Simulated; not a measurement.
# Formation energy and levels of the substitutional impurity Y_Sn in SnO2 (P4_2/mnm), part 2 of 2

Charge states of Y_Sn in SnO2 (P4_2/mnm), set against the band edges. Model: a cell of 72 host atoms with 1 Sn taken out and 1 Y put in.

Place-levels on r2SCAN runs: charge-transition levels and formation energies with image-charge correction and potential alignment at the atomic sites; PAW set soft_1.

So far: Set-up; The runs of each charge state; Levels against the band edges, r2SCAN.

### Step 3. Levels against the band edges, r2SCAN (continued)

Levels between the charges placed, in eV above the valence top:

|  | gap (eV) | (+1/0) | (0/−1) |
| --- | --- | --- | --- |
| r2SCAN | 1.80 | 0.00 | 0.04 |

Corrections by state:

| charge | moment (μB) | image terms and alignment (eV) | band filling (eV) | ε used | over the lowest of its charge, as the program ranks them, band filling apart (eV) |
| --- | --- | --- | --- | --- | --- |
| +1 | 0.0 | 0.023 | -0.234 | principal values (10.42, 13.48, 13.48) | 0.000 |
| 0 | 1.0 | 0.000 | - | - | 0.000 |
| −1 | 0.0 | 0.150 | - | principal values (10.42, 13.48, 13.48) | 0.000 |
| +1 | 2.0 | 0.059 | - | principal values (10.42, 13.48, 13.48) | 0.198 |

The charged structures listed were also run neutral, and place-levels reads from each pair, by the potential or the spins, how wide the charge is by which they differ; that can be the carrier of either run.

| charge | rms radius (Å) | spread where it is widest against the cell (Å) | wide from (Å) | reading |
| --- | --- | --- | --- | --- |
| +1 | 7.0 | 4.45 | 1.66 | wide |
| −1 | 6.1 | 4.31 | 1.66 | wide |

The neutral runs of these pairs need not share the spin of the lowest neutral state, and very wide values only mean spread over the cell.

From the program's caveats on the states, each cut to its opening words:

- charge +1: it parts from the run at its places by a charge that spreads by about 4.4 Å along one vector (1.7 Å or more is wide), by its potential at epsilon [4.6, 4.6, [...]
- charge +1: a band-filling correction moves a carrier to the host's band edge, which changes its energy by -0.234 eV
- charge 0 (1 μB), +1 (2 μB): flagged: stability check not made
- charge −1: it parts from the run at its places by a charge that spreads by about 4.3 Å along one vector (1.7 Å or more is wide), by its potential at epsilon [4.6, 4.6, [...]
- charge +1 (2 μB): it parts from the run at its places by a charge that spreads by about 4.5 Å along one vector (1.7 Å or more is wide), by its potential at epsilon [4.6, 4.6, [...]
- charge +1 (2 μB): its moments are held at its close (magnetization.spin_locking), by a field of 0.050 eV a Bohr magneton, and its energy and levels are of the state that this [...]

The host's formation energy from the elements is -1.867 eV per atom; it sets how far the chemical potentials can move.

Limit set by the element alone; other compounds of these elements are not counted. Chemical potentials from the elements' reference states: O 0.00 eV, Sn -5.60 eV, Y 0.00 eV. Formation energy by charge state (O-rich; gap 1.80 eV):

| charge | at valence top (eV) | at conduction bottom (eV) | correction included (eV) |
| --- | --- | --- | --- |
| +1 | -7.86 | -6.06 | -0.21 |
| 0 | -7.86 | -7.86 | 0.00 |
| −1 | -7.82 | -9.61 | 0.15 |

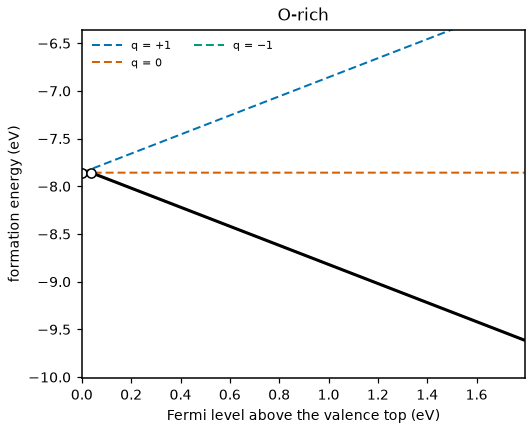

Formation energy against Fermi level; the thick line follows the lowest charge state and circles mark the transition levels.

Limit set by the element alone; other compounds of these elements are not counted. Chemical potentials from the elements' reference states: Sn 0.00 eV, O -2.80 eV, Y 0.00 eV. Formation energies (Sn-rich), with the Fermi level at the valence top and at the conduction bottom (gap 1.80 eV):

| charge | at valence top (eV) | at conduction bottom (eV) | correction included (eV) |
| --- | --- | --- | --- |
| +1 | -2.26 | -0.46 | -0.21 |
| 0 | -2.26 | -2.26 | 0.00 |
| −1 | -2.22 | -4.01 | 0.15 |

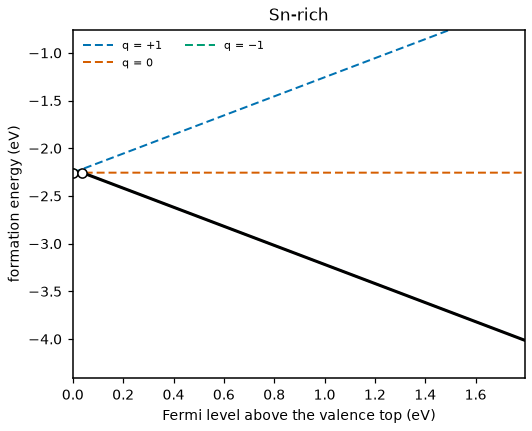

Formation energy against Fermi level; the thick line follows the lowest charge state and circles mark the transition levels.

### Step 4. The same at the relaxations' own k-points

The relaxations' own energies give the levels at their sampling, for comparison.

File levels.relax_mesh.yaml:

```yaml
host:
  run: host.relax.run
states: [qm1.relax.run, q0_M1.relax.run, qp1.relax.run, qp1_M2.relax.run]
chemical_potentials:
  Sn:
    energy: -6038.703821
    dataset: <sha256 of the dataset>
  "Y":
    energy: -3859.72699
    dataset: "<sha256 of the dataset>"
```

On the command line:

```
$ dft place-levels levels.relax_mesh.yaml -- --threads 4 --pin off --max-ram 15073MiB
```

The program printed:

```text
[...]
(0/-1) 0.039 eV above the valence edge, 1.757 eV under the conduction edge
formation energy of charge +1: -2.264 eV with the Fermi level at the valence edge
formation energy of charge 0: -2.264 eV with the Fermi level at the valence edge
formation energy of charge -1: -2.225 eV with the Fermi level at the valence edge
  edges by r2scan, gap 1.795 eV; the host is sampled to repeats of 13.46 Å
[... the lines on each state left out ...]
```

Elapsed: 0.15 s, on 4 threads of Arm Neoverse V1, shared host.

Levels between neighbouring charges, in eV above the valence top:

|  | gap (eV) | (+1/0) | (0/−1) |
| --- | --- | --- | --- |
| one point at (¼, ¼, ¼) | 1.80 | 0.00 | 0.04 |
| a 2×2×2 shifted mesh | 1.80 | 0.00 | 0.04 |

Going from one point at (¼, ¼, ¼) to a 2×2×2 shifted mesh moves the levels that carry no band-filling term by up to 0.00 eV and formation energies against the elements by up to 0.01 eV; band-filling terms, which differ between samplings, are in these energies.

### Step 5. Results

```json
{
 "gap of the host": "1.80 eV (r2SCAN)",
 "level (plus 1/0)": "0.00 eV above the valence top (-0.23 eV above the valence top without the band-filling term)",
 "level (0/minus 1)": "0.04 eV above the valence top",
 "lowest of the charges placed, just above the valence top (0.02 eV)": "0",
 "lowest of the charges placed, just below the conduction bottom (0.02 eV)": "−1",
 "lowest formation energy at mid-gap of the charges run, O-rich": "-8.72 eV",
 "lowest formation energy at mid-gap of the charges run, Sn-rich": "-3.11 eV"
}
```

What this shows: Of the charges placed (−1, 0 and +1), the lowest changes at 0.04 eV (0/−1) above the valence top, in a gap of 1.80 eV. (0/−1) lies nearer to a band edge than the share of the finite-size correction in it (0.15 eV), and that correction holds for a localised charge alone. (0/−1) lies 0.04 eV from a band edge, less than the doubt on such levels. Charges below −1 were not placed, so these runs say nothing of levels that involve them. States placed: +1 at 0 μB and 2 μB; 0 at 1 μB; −1 at 0 μB. Other spin states or structures, where not listed, weren't placed. The program finds carriers beyond a band edge of the host and adds a band-filling term at charge +1 (-0.23 eV); steps to such a charge show no bound level, and a defect level inside a band would be read the same way. Y is taken at its element; compounds, which aren't counted here, bound the chemical potentials and would shift these formation energies. The lowest formation energy (O-rich and Sn-rich) is negative across the gap, so the defect would form by itself: these chemical potentials lie beyond what competing compounds allow, or the host is unstable against it. Going from one point at (¼, ¼, ¼) to a 2×2×2 shifted mesh moves the levels that carry no band-filling term by up to 0.00 eV and formation energies against the elements by up to 0.01 eV; band-filling terms, which differ between samplings, are in these energies. What this leaves open: r2SCAN makes the gap too small and tends to spread out bound carriers; where a gas molecule sets a chemical potential or the host's formation energy, its binding is uncorrected; spin–orbit coupling, which can matter with heavy atoms, is left out.

Comparison with the measured values:

| quantity | measured | r2SCAN |
| --- | --- | --- |
| band gap (least gap of the host) (eV) | 3.6 | 1.80 (-1.80 eV) |

Measured values from pmc:6679235 (2019).

**Verdict.** The band gap is off by -1.80 eV. Local and semilocal functionals usually give gaps below the measured ones. Spin-orbit coupling, left out here, can change the gap with such heavy elements. Zero-point and thermal motion shift the measured gap.

[Logs are printed without paths, hosts, clocks, repeated set-up lines and the standing remarks that a program may print on its own settings, such as how far it seeks lower states.]

[Hosts, paths, dates, database ids (printed as entryN), source tags and the programs' standing remarks are cut or masked in the printed files.]

[Where a table of states has a column of steps, it counts the stored structures, which are thinned; the runs took as many ionic steps or more.]

[A defect's name tells the site on which it was built; relaxed atoms can leave that site.]

[For some hosts the program warned that the k-mesh of the response run may be too coarse for force constants and the static dielectric constant; such warnings are not shown here.]
